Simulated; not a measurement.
**SnS2 (P-3m1): refractive index against wavelength**

The refractive index of SnS2 (P-3m1) along x below the direct gap (1.96 eV on the mesh) is read from one computed spectrum, n = √(Re ε). x, y and z are the Cartesian axes of the input cell.

Cell: a, b, c = 3.639, 3.639, 5.868 Å (primitive vectors), 3 atoms.

Method: PBE, independent particles, k-mesh 12×12×6 with interpolation inside its cells, Gaussian parameter 0.15 eV.

Launch of the response step: `dft run input.yaml --threads 4 --pin off --max-ram 8192MiB --backend cpu --events-out ev --progress --plain --runs-dir out`. The run took 24 s, on 4 threads of Arm Neoverse V1, with other jobs on the host.

| wavelength (nm) | photon energy E (eV) | n |
| --- | --- | --- |
| 3000 | 0.413 | 3.0078 |
| 2000 | 0.620 | 3.0227 |
| 1550 | 0.800 | 3.0412 |
| 1310 | 0.946 | 3.0605 |
| 1064 | 1.165 | ? |

In the single-oscillator model n² − 1 = E₀E_d/(E₀² − E²), so 1/(n² − 1) = E₀/E_d − E²/(E₀E_d) is linear in E².

Working, on the rows shown:

| x = E² (eV²) | y = 1/(n² − 1) |
| --- | --- |
| 0.170801 | 0.124272 |
| 0.384302 | 0.1229 |
| 0.639837 | 0.121228 |
| 0.895757 | 0.119522 |

Means: x̄ = 0.52267, ȳ = 0.12198. Σ(x − x̄)(y − ȳ) = -0.001939, Σ(x − x̄)² = 0.2959. Slope = -0.001939 / 0.2959 = -0.006553; intercept = ȳ − slope · x̄ = 0.12541. Turned back into n, the line misses the rows shown by at most 0.00017.

Q: What does the fit predict for the withheld row, and how well does it do?

A: At x = 1.3578 the line gives y = 0.11651, that is 3.0957. The run gave 3.0980, so the extrapolation is off by 0.0023, 3 % of the range in the table.

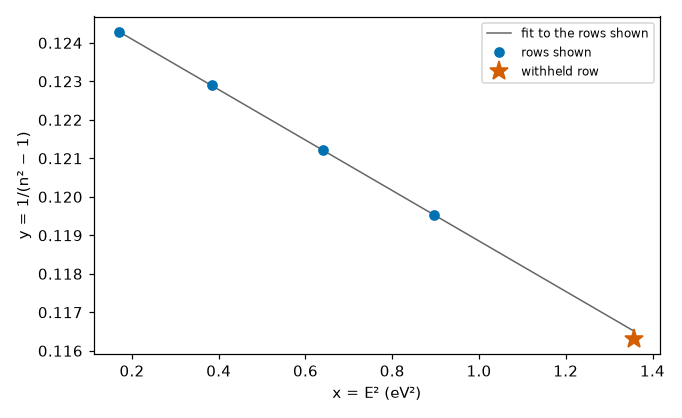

Refitted with all rows, the slope is -0.006706 and the intercept 0.12547. These give E₀ = √(intercept/−slope) = 4.33 eV and E_d = E₀/intercept = 34.5 eV; E₀ is 2.2 times the direct gap. The electronic limit at long wavelengths, without lattice vibrations, is n = √(1 + 1/intercept) = 2.995. The cell comes from an older database entry, whose edges can be off by a per cent or so. Excitons are left out and so are local fields; PBE gaps are as a rule too small. Spin-orbit coupling is left out.
